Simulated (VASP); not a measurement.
# Electronic density of states of Cd

Cadmium (Cd), hexagonal, space group P6₃/mmc (No. 194), with a = 3.048 Å and c = 5.066 Å. A PBEsol calculation by VASP (11 × 11 × 6 k-points). The cell was relaxed with PBEsol. Zero is the Fermi level.

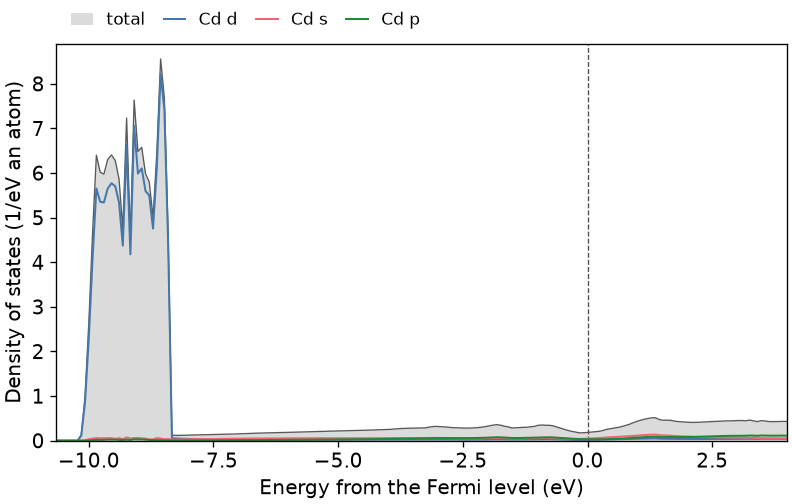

The density of states at the Fermi level is 0.18 per eV and atom. The filled states reach without a break from zero down to about −10.2 eV and hold 12 electrons an atom; taken together they are mostly Cd d (about 80 %). Of the uppermost eV alone Cd d makes up only about 10 %. The curves by orbital and the shares of the total count only what lies inside spheres round the atoms; the rest lies between them. Spin–orbit coupling isn't included.

The run (VASP, SCF and DOS, PBEsol, Cd, 2 atoms, k-mesh 11×11×6, cutoff 400 eV) took 12 s on 2 MPI ranks of AMD EPYC 7R43 (Zen 3), shared host.
